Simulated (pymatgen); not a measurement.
# Simulated X-ray powder pattern of LiScMo₃O₈

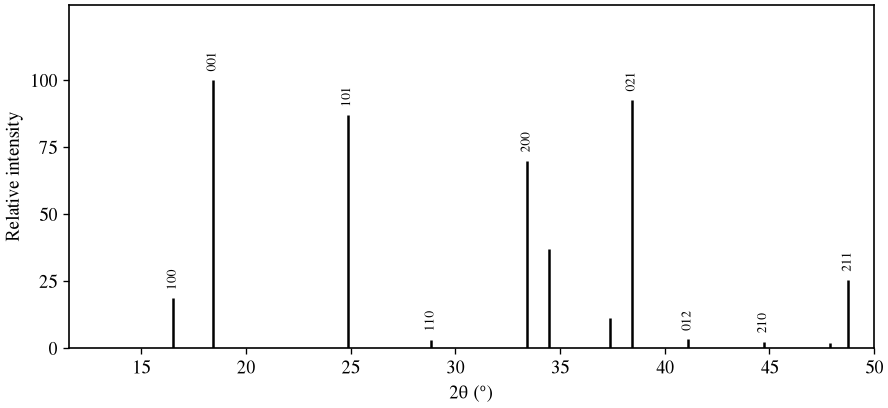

LiScMo₃O₈ in the trigonal space group P3m1, a = 6.189 Å and c = 4.812 Å (computed by DFT). What is shown is a simulation from the crystal structure: Cu Kα radiation (1.5418 Å), from 0° to 50°, kinematic theory, the atoms at rest. Lines under 0.5 % of the strongest are left out.

The strongest line is (001) at 2θ = 18.44°, which by Bragg's law belongs to a spacing of 4.812 Å. The next strongest, (021) at 38.45°, reaches 93 % of it. The first line, (100) at 16.54°, comes from the widest-spaced planes that reflect noticeably, 5.360 Å apart.

Measured cost: 1.1 s on 1 thread of AMD EPYC 9R45 (Zen 5), shared host (pymatgen, X-ray powder pattern, LiScMo3O8).
